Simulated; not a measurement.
# Electron bands of MoS₂

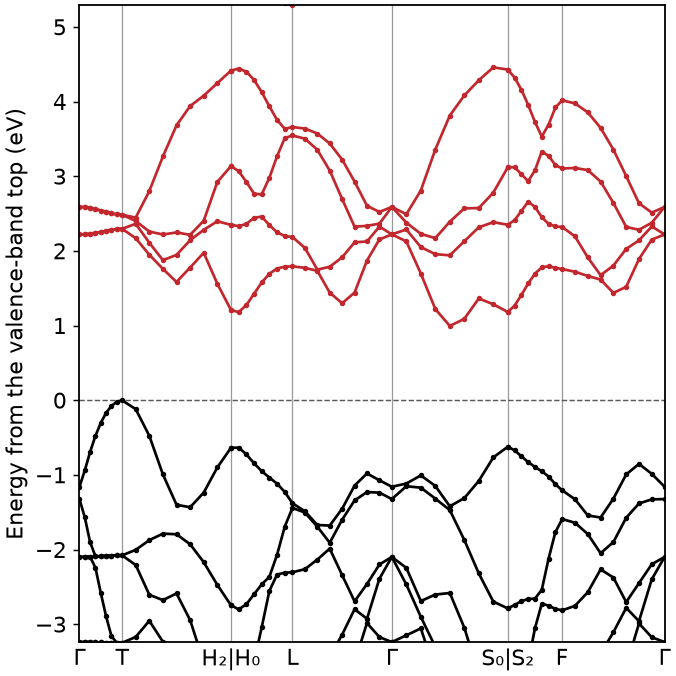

MoS₂, trigonal, space group R3m (No. 160), a = 3.143 Å and c = 18.846 Å. The plot shows bands computed with PBEsol (a plane-wave cutoff of 420 eV and 12 × 12 × 12 k-points). Dots are the computed points. Zero is the top of the valence band.

On the lines shown, the highest filled state is at T, the lowest empty one between Γ and S₀ (about 50 % of the way from Γ). That makes an indirect gap of 1.00 eV. Vertical transitions start at 1.81 eV, at S₀. Gaps from PBEsol tend to fall short of measured ones, often by a third or more. Spin–orbit coupling isn't included.

Measured cost of the runs behind these results (PBEsol, MoS2, 3 atoms, k-mesh 12×12×12, cutoff 420 eV), all on 2 threads of Intel Xeon Platinum 8375C at 2.90GHz (Ice Lake), shared host:

| run | dense mesh | wall time |
| --- | --- | --- |
| cell relaxation | – | 17 s |
| SCF, dense-mesh levels and bands, from a saved state | 18×18×18 | 27 s |
